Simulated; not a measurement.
The input:

```
crystal:
  lattice:
    - [3.8330730179, 0.0, 0.0]
    - [0.0, 3.8330730179, 0.0]
    - [0.0, 0.0, 8.2057941765]
  atoms:
    - { symbol: "Y", position: [0.0, 0.5, 0.1371909379] }
    - { symbol: "Y", position: [0.5, 0.0, 0.8628090621] }
    - { symbol: Br, position: [0.0, 0.5, 0.6645507131] }
    - { symbol: Br, position: [0.5, 0.0, 0.3354492869] }
    - { symbol: O, position: [0.0, 0.0, 0.0] }
    - { symbol: O, position: [0.5, 0.5, 0.0] }
  host: atoms
kpoints:
  mp_grid: { grid: [4, 4, 2] }
  band_path:
    path:
      - [0.0, 0.0, 0.0]
      - [0.0, 0.5, 0.0]
      - [0.5, 0.5, 0.0]
      - [0.0, 0.0, 0.5]
      - [0.0, 0.5, 0.5]
      - [0.5, 0.5, 0.5]
    npoints: 1
hamiltonian:
  xc:
    exchange: pbe
    correlation: pbe
    exx: { coeff: inverse_dielectric }
scf:
  occupations: { method: fixed }
  n_extra_bands: 5
output:
  forces: true
  stress: true
  eigenvalues: true
```

Launched with:
```bash
dft run input.yaml --threads 4 --pin off --max-ram 5529MiB --backend cpu --events-out ev --progress --plain --runs-dir out
```

Predict the main features of the density of states.

There is a gap; over the k points computed it is 6.23 eV (direct among those points). The upper group of valence states starts about 4.4 eV under the valence-band top, with a gap beneath it; it holds about 24 electrons a cell.

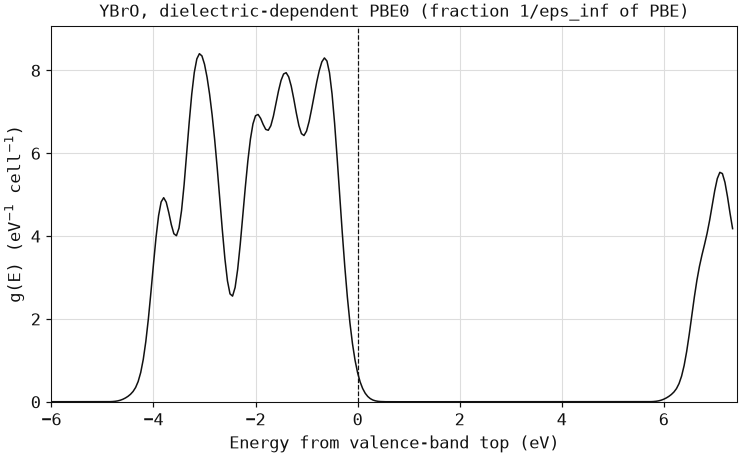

Density of states. Energies are counted from the top of the valence band. The curve is built from the levels of the k mesh with Gaussians 0.4 eV wide, which also blur the band edges.

The run behind this (6 atoms in its input) took 58 s of wall time on 4 threads of Arm Neoverse V1, with a peak memory of 1.6 GiB. The machine was shared, and the program was a development build.
